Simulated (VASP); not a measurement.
# Band structure of Fe₂B by spin

Fe₂B in the tetragonal space group I4/mcm; a = 4.950 Å and c = 4.116 Å. A PBEsol calculation by VASP (7 × 7 × 7 k-points). The cell of 6 atoms carries a moment of 6.17 μB. Zero is the Fermi level, the same for both spins.

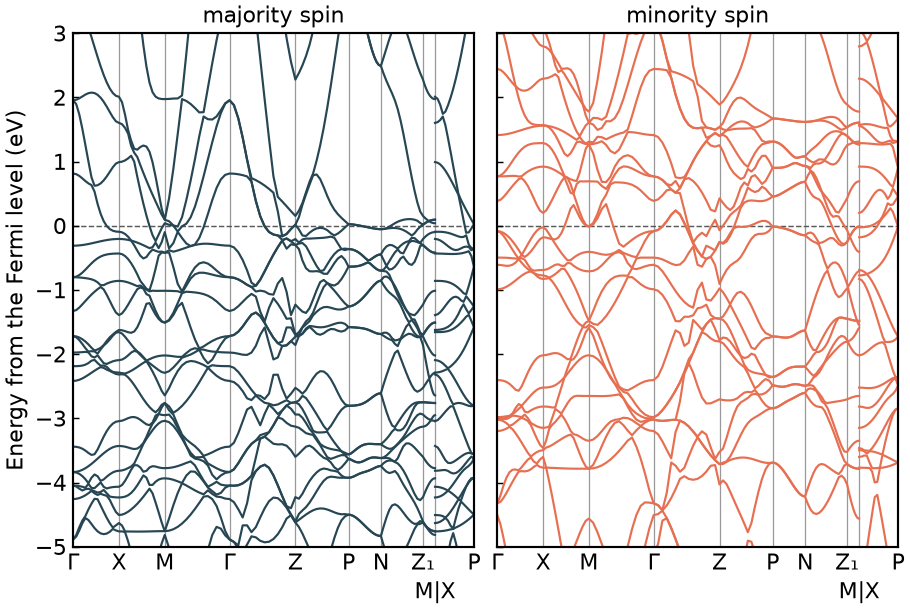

Three majority bands cross the Fermi level. Three minority bands cross the Fermi level. The bands are those of this one magnetic state; whether another order of the moments lies lower isn't tested here.

Run time: 34 s on 8 MPI ranks of Intel Xeon 6975P-C (Granite Rapids), shared host (VASP, SCF and bands, PBEsol+D3(BJ), spin-polarised, Fe2B, 6 atoms, k-mesh 7×7×7, cutoff 420 eV).
